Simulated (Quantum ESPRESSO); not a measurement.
## InNi2SbO6: which magnetic order is lowest

Wanted: the moments of InNi2SbO6 and the energy of each order that was tried.

Calculated with Quantum ESPRESSO 7.5; PBEsol; plane waves with GBRV 1.5 PBEsol potentials, no spin-orbit coupling.

Experimental background.

“Spin and Dipole Ordering in Ni2InSbO6 and Ni2ScSbO6 with corundum-related structure” (2013, arxiv:1304.0474) reports for Ni2InSbO6, trigonal corundum-related Ni3TeO6 type, by neutron powder diffraction (solid state reaction powder, 1.7 K): moment (ordered Ni moment, helical model, equal on both Ni sites) 1.89 ± 0.05 μB [refined within an incommensurate spiral model; moment direction in the basal plane not …].

### 1. Set-up

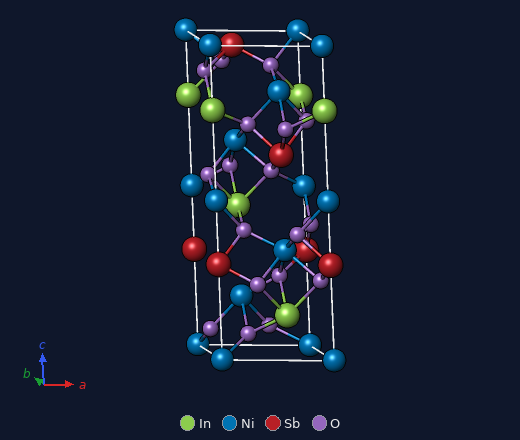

Start, viewed slightly off an axis; indium green, nickel blue, antimony red, oxygen purple. This picture shows the conventional cell, with its axes. Bonds to atoms that aren't drawn are left out. Some periodic images of atoms are drawn too.

The cell comes from Materials Project 2023-11-01, a database of computed structures, and need not be the stable phase.

### 2. Run 1 (ferro ++)

The signs are those of the starting moments on the seeded atoms, the atoms that are given a moment.

The input, pw.in:

```
&CONTROL
  calculation = 'scf'
  prefix = 'pwscf'
  outdir = './tmp'
  pseudo_dir = './pseudo'
  disk_io = 'nowf'
/
&SYSTEM
  ibrav = 0
  nat = 10
  ntyp = 4
  ecutwfc = 40
  ecutrho = 280
  nbnd = 66
  occupations = 'smearing'
  smearing = 'fd'
  degauss = 0.00367493
  nspin = 2
  starting_magnetization(1) = 0
  starting_magnetization(2) = 0.1111
  starting_magnetization(3) = 0
  starting_magnetization(4) = 0
/
&ELECTRONS
  conv_thr = 2d-08
  electron_maxstep = 150
  mixing_beta = 0.3
/
ATOMIC_SPECIES
In    114.8180 in_pbesol_v1.4.uspp.F.UPF
Ni     58.6934 ni_pbesol_v1.4.uspp.F.UPF
Sb    121.7600 sb_pbesol_v1.4.uspp.F.UPF
O      15.9990 o_pbesol_v1.2.uspp.F.UPF
CELL_PARAMETERS angstrom
   2.6431540372    1.5260256949    4.7466677741
  -2.6431540372    1.5260256949    4.7466677741
   0.0000000000   -3.0520513898    4.7466677741
ATOMIC_POSITIONS crystal
In      0.2056830000    0.2056830000    0.2056830000
Ni      0.9983680000    0.9983680000    0.9983680000
Ni      0.4931743300    0.4931743300    0.4931743300
Sb      0.6959510000    0.6959510000    0.6959510000
O       0.7864580000    0.0838620000    0.4128670000
O       0.0838620000    0.4128670000    0.7864580000
O       0.4128670000    0.7864580000    0.0838620000
O       0.3021400000    0.8828500000    0.6150450000
O       0.8828500000    0.6150450000    0.3021400000
O       0.6150450000    0.3021400000    0.8828500000
K_POINTS automatic
6 6 6 0 0 0
```

The run is started by

```console
OMP_NUM_THREADS=1 mpirun -n 4 pw.x -nk 4 -in pw.in > pw.out
```

Output:

```text
Program PWSCF v.7.5 starts

     Message from routine setup:
     using ibrav=0 with symmetry is DISCOURAGED, use correct ibrav instead

     K-points division:     npool     =       4
     Subspace diagonalization in iterative solution of the eigenvalue problem:

     G-vector sticks info
     --------------------
     sticks:   dense  smooth     PW     G-vecs:    dense   smooth      PW
     Sum        2109    1197    359                61349    26491    4387

     Using Slab Decomposition

     bravais-lattice index     =            0
     lattice parameter (alat)  =      10.6641  a.u.
     unit-cell volume          =     775.2129 (a.u.)^3
     number of atoms/cell      =           10
     number of atomic types    =            4
     number of electrons       =       100.00
     number of Kohn-Sham states=           66
     kinetic-energy cutoff     =      40.0000  Ry
     charge density cutoff     =     280.0000  Ry
     scf convergence threshold =      2.0E-08
     mixing beta               =       0.3000
     number of iterations used =            8  plain     mixing
     Exchange-correlation= SLA  PW   PSX  PSC
                           (   1   4  10   8   0   0   0)

     celldm(1)=  10.664130  celldm(2)=   0.000000  celldm(3)=   0.000000
     celldm(4)=   0.000000  celldm(5)=   0.000000  celldm(6)=   0.000000

     crystal axes: (cart. coord. in units of alat)
               a(1) = (   0.468377   0.270418   0.841128 )
               a(2) = (  -0.468377   0.270418   0.841128 )
               a(3) = (   0.000000  -0.540836   0.841128 )

     reciprocal axes: (cart. coord. in units 2 pi/alat)
               b(1) = (  1.067515  0.616330  0.396293 )
               b(2) = ( -1.067515  0.616330  0.396293 )
               b(3) = (  0.000000 -1.232660  0.396293 )

     PseudoPot. # 1 for In read from file:
     in_pbesol_v1.4.uspp.F.UPF
     Pseudo is Ultrasoft + core correction, Zval = 13.0
     Generated by new atomic code, or converted to UPF format
     Using radial grid of  889 points,  6 beta functions with:
                l(1) =   0
                l(2) =   0
                l(3) =   1
                l(4) =   1
                l(5) =   2
                l(6) =   2
     Q(r) pseudized with  6 coefficients,  rinner =    1.400   1.400   1.400
                                                       1.400   1.400

     PseudoPot. # 2 for Ni read from file:
     ni_pbesol_v1.4.uspp.F.UPF
     Pseudo is Ultrasoft + core correction, Zval = 18.0
     Generated by new atomic code, or converted to UPF format
     Using radial grid of  865 points,  6 beta functions with:
                l(1) =   0
                l(2) =   0
                l(3) =   1
                l(4) =   1
                l(5) =   2
                l(6) =   2
     Q(r) pseudized with 10 coefficients,  rinner =    0.980   0.980   0.980
                                                       0.980   0.980

     PseudoPot. # 3 for Sb read from file:
     sb_pbesol_v1.4.uspp.F.UPF
     Pseudo is Ultrasoft + core correction, Zval = 15.0
     Generated by new atomic code, or converted to UPF format
     Using radial grid of  891 points,  6 beta functions with:
                l(1) =   0
                l(2) =   0
                l(3) =   1
                l(4) =   1
                l(5) =   2
                l(6) =   2
     Q(r) pseudized with  8 coefficients,  rinner =    1.350   1.350   1.350
                                                       1.350   1.350

     PseudoPot. # 4 for O  read from file:
     o_pbesol_v1.2.uspp.F.UPF
     Pseudo is Ultrasoft + core correction, Zval =  6.0
     Generated by new atomic code, or converted to UPF format
     Using radial grid of  737 points,  5 beta functions with:
                l(1) =   0
                l(2) =   0
                l(3) =   1
                l(4) =   1
                l(5) =   2
     Q(r) pseudized with  8 coefficients,  rinner =    0.900   0.900   0.900
                                                       0.900   0.900

     atomic species   valence    mass     pseudopotential
     In               13.00   114.81800     In( 1.00)
     Ni               18.00    58.69340     Ni( 1.00)
     Sb               15.00   121.76000     Sb( 1.00)
     O                 6.00    15.99900     O ( 1.00)

     Starting magnetic structure
     atomic species   magnetization
     In              0.000
     Ni              0.111
     Sb              0.000
     O               0.000

      3 Sym. Ops. (no inversion) found

   Cartesian axes

     site n.     atom                  positions (alat units)
         1        In     tau(   1) = (  -0.0000000   0.0000000   0.5190174  )
         2        Ni     tau(   2) = (  -0.0000000  -0.0000000   2.5192668  )
         3        Ni     tau(   3) = (   0.0000000   0.0000000   1.2444687  )
         4        Sb     tau(   4) = (  -0.0000000   0.0000000   1.7561523  )
         5        O      tau(   5) = (   0.3290801   0.0120568   1.0793249  )
         6        O      tau(   6) = (  -0.1540985  -0.2910201   1.0793249  )
         7        O      tau(   7) = (  -0.1749816   0.2789633   1.0793249  )
         8        O      tau(   8) = (  -0.2719914  -0.0121958   1.5140604  )
         9        O      tau(   9) = (   0.1254338   0.2416494   1.5140604  )
        10        O      tau(  10) = (   0.1465576  -0.2294536   1.5140604  )

     number of k points=    40  Fermi-Dirac smearing, width (Ry)=  0.0037
                       cart. coord. in units 2pi/alat
        k(    1) = (   0.0000000   0.0000000   0.0000000), wk =   0.0046296
        k(    2) = (   0.0000000  -0.2054434   0.0660488), wk =   0.0277778
        k(    3) = (   0.0000000  -0.4108868   0.1320977), wk =   0.0277778
        k(    4) = (   0.0000000   0.6163302  -0.1981465), wk =   0.0138889
        k(    5) = (  -0.1779192  -0.1027217   0.1320977), wk =   0.0277778
        [... 35 further k-points ...]

     Dense  grid:    61349 G-vectors     FFT dimensions: (  60,  60,  60)

     Smooth grid:    26491 G-vectors     FFT dimensions: (  45,  45,  45)

     Check: negative core charge=   -0.000007
     Generating pointlists ...
     new r_m :   0.1555 (alat units)  1.6584 (a.u.) for type    1
     new r_m :   0.1500 (alat units)  1.5992 (a.u.) for type    2
     new r_m :   0.1465 (alat units)  1.5627 (a.u.) for type    3
     new r_m :   0.1465 (alat units)  1.5627 (a.u.) for type    4

     Initial potential from superposition of free atoms

     starting charge      93.5000, renormalised to     100.0000
     Starting wfcs are   68 randomized atomic wfcs

     Self-consistent Calculation

     iteration #  1     ecut=    40.00 Ry     beta= 0.30
     Davidson diagonalization with overlap
     ethr =  1.00E-02,  avg # of iterations =  4.2

     total energy              =   -1164.56203597 Ry
     estimated scf accuracy    <      88.65320176 Ry

     total magnetization       =     1.92 Bohr mag/cell
     absolute magnetization    =     2.00 Bohr mag/cell

     iteration #  2     ecut=    40.00 Ry     beta= 0.30
     Davidson diagonalization with overlap
     ethr =  1.00E-02,  avg # of iterations =  3.0

     total energy              =   -1197.53141188 Ry
     estimated scf accuracy    <      50.59436738 Ry

     total magnetization       =     0.08 Bohr mag/cell
     absolute magnetization    =     0.31 Bohr mag/cell

     iteration #  3     ecut=    40.00 Ry     beta= 0.30
     Davidson diagonalization with overlap
     ethr =  1.00E-02,  avg # of iterations =  2.0

     total energy              =   -1195.37714446 Ry
     estimated scf accuracy    <      14.19489737 Ry

     total magnetization       =     0.29 Bohr mag/cell
     absolute magnetization    =     0.35 Bohr mag/cell

     [... further iterations left out ...]

     iteration # 17     ecut=    40.00 Ry     beta= 0.30
     Davidson diagonalization with overlap
     ethr =  5.93E-09,  avg # of iterations =  2.0

     total energy              =   -1197.27997046 Ry
     estimated scf accuracy    <       0.00000126 Ry

     total magnetization       =     3.99 Bohr mag/cell
     absolute magnetization    =     4.12 Bohr mag/cell

     iteration # 18     ecut=    40.00 Ry     beta= 0.30
     Davidson diagonalization with overlap
     ethr =  1.26E-09,  avg # of iterations =  1.9

     total energy              =   -1197.27997134 Ry
     estimated scf accuracy    <       0.00000031 Ry

     total magnetization       =     3.99 Bohr mag/cell
     absolute magnetization    =     4.12 Bohr mag/cell

     iteration # 19     ecut=    40.00 Ry     beta= 0.30
     Davidson diagonalization with overlap
     ethr =  3.12E-10,  avg # of iterations =  1.7

     total energy              =   -1197.27997170 Ry
     estimated scf accuracy    <       0.00000003 Ry

     total magnetization       =     3.99 Bohr mag/cell
     absolute magnetization    =     4.12 Bohr mag/cell

     iteration # 20     ecut=    40.00 Ry     beta= 0.30
     Davidson diagonalization with overlap
     ethr =  3.49E-11,  avg # of iterations =  1.6

     Magnetic moment per site  (integrated on atomic sphere of radius R)
     atom   1 (R=0.156)  charge=  9.3048  magn=  0.0003
     atom   2 (R=0.150)  charge= 15.5503  magn=  1.5601
     atom   3 (R=0.150)  charge= 15.5484  magn=  1.5337
     atom   4 (R=0.147)  charge= 10.0991  magn= -0.0016
     atom   5 (R=0.147)  charge=  5.4579  magn=  0.1294
     atom   6 (R=0.147)  charge=  5.4579  magn=  0.1294
     atom   7 (R=0.147)  charge=  5.4579  magn=  0.1294
     atom   8 (R=0.147)  charge=  5.4764  magn=  0.1386
     atom   9 (R=0.147)  charge=  5.4764  magn=  0.1386
     atom  10 (R=0.147)  charge=  5.4764  magn=  0.1386

     End of self-consistent calculation

     [... lines left out ...]
     the Fermi energy is    10.9251 ev

!    total energy              =   -1197.27997202 Ry
     estimated scf accuracy    <          8.5E-09 Ry
     smearing contrib. (-TS)   =      -0.00014541 Ry
     internal energy E=F+TS    =   -1197.27982661 Ry

     The total energy is F=E-TS. E is the sum of the following terms:
     one-electron contribution =    -672.89813624 Ry
     hartree contribution      =     399.97399186 Ry
     xc contribution           =    -194.76399348 Ry
     ewald contribution        =    -729.59168876 Ry

     total magnetization       =     3.99 Bohr mag/cell
     absolute magnetization    =     4.12 Bohr mag/cell

     convergence has been achieved in  20 iterations

=------------------------------------------------------------------------------=
   JOB DONE.
=------------------------------------------------------------------------------=
```

Elapsed: 3.2 min, on 4 MPI ranks of Arm Neoverse V2, shared host; peak memory 0.99 GiB.

Spin moment in the atom's sphere by atom:

```csv
atom,spin moment in the atom's sphere (μB)
In1,0.00
Ni2,1.56
Ni3,1.53
Sb4,0.00
O5,0.13
O6,0.13
O7,0.13
O8,0.14
O9,0.14
O10,0.14
```

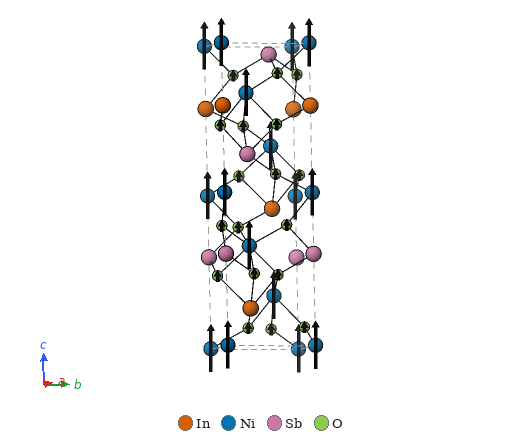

Spin moment in the atom's sphere as arrows, the longest 1.56 μB. Up and down stand for the sign. Arrows give size and sign along the axis of quantisation, drawn up and down the page. Each arrow also spans its atom, so small moments look longer than they are. Bonds to atoms that aren't drawn are left out. Some periodic images of atoms are drawn too.

Numbers from this step:

| Item | Value |
| --- | --- |
| smearing term TS | 0.001978 eV |
| magnetization | 3.995 μB |
| absolute magnetization | 4.117 μB |
| final state | ferromagnetic |

[end of part 1 of 3]

[Logs and program files are shortened in this print: banners, set-up blocks, solver, clock and traceback lines can be left out without a mark of their own.]

[Logs are printed without paths, hosts, clocks, repeated set-up lines and the standing remarks that a program may print on its own settings, such as how far it seeks lower states.]

[Hosts, paths, dates, database ids (printed as entryN), source tags and the programs' standing remarks are cut or masked in the printed files.]

[Where a cell is said to come from a database of computed structures, the database is the Materials Project.]
